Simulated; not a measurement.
System: KI, space group Pm-3m.

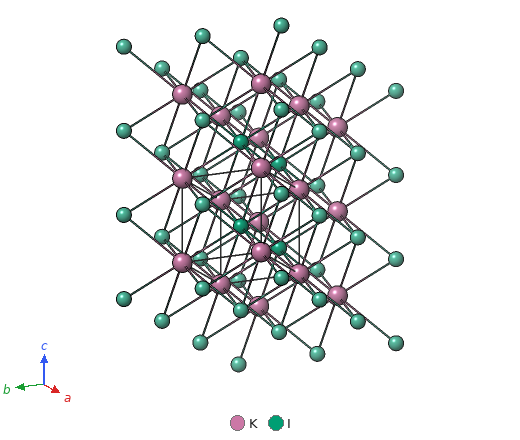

The structure (potassium pink, iodine teal). 2×1×2 cells are drawn. Some periodic images of atoms are drawn too.

Symmetry: Pm-3m, No. 221, cubic system. The conventional cell has a = 4.121 Å, b = 4.121 Å, c = 4.121 Å, α = 90.00°, β = 90.00°, γ = 90.00°. K has 8 I at 3.57 Å nearest. Nearest to I lie 8 K at 3.57 Å. Farther neighbours and most contacts between anions are not listed.

```
K I
1.0
     4.12121    0.00000    0.00000
     0.00000    4.12121    0.00000
     0.00000    0.00000    4.12121
K I
1 1
Direct
  0.00000 0.00000 0.00000
  0.50000 0.50000 0.50000
```

Level of theory: DFT LDA, scalar-relativistic, plane waves, PAW. Run with cutoff 420 eV, 8×8×8 k-mesh, Fermi-Dirac occupations, smearing width 0.05 eV, charge 0 e/cell, 2×2×2 q-mesh. Spin–orbit coupling is left out, which can shift and split bands of the heavier elements.

Question: What does the calculation give for the Born charge (rows field, columns displacement)?

Neutrality makes the Born charges add up to zero. The most electronegative element, I, alone carries negative charge. Mean Born charge (rows field, columns displacement): K1 1.23, I2 -1.23 e.

Born charge (rows field, columns displacement) (e), principal values of the symmetric part by kind of site:

```
atom  atoms with these values    low  middle   high   mean
  K1                        1   1.23    1.23   1.23   1.23
  I2                        1  -1.23   -1.23  -1.23  -1.23
```

In full for K1:

```
1.23 0.00 0.00
0.00 1.23 0.00
0.00 0.00 1.23
```

Wall times in the study that this comes from, which may hold more runs than are used here (LDA, KI, 2 atoms, cutoff 420 eV), all on 4 threads of Arm Neoverse V1, shared host:

| run | charge | k-mesh | q-mesh | runs | wall time |
| --- | --- | --- | --- | --- | --- |
| SCF | -0.3 to +0.3 | 4×4×4 to 8×8×8 | – | 8 | 0.47 to 1.3 s each |
| cell relaxation | 0 to +0.12 | 6×6×6 to 8×8×8 | – | 4 | 1.2 to 3.6 s each |
| DFPT phonons | -0.3 to +0.3 | 8×8×8 | 2×2×2 | 7 | 37 to 43 s each |

[Launcher and loader lines and one remark on files are left out of these logs.]

[Logs are printed without paths, hosts, clocks, repeated set-up lines and the standing remarks that a program may print on its own settings, such as how far it seeks lower states.]

[Hosts, paths, dates, database ids (printed as entryN), source tags and the programs' standing remarks are cut or masked in the printed files.]
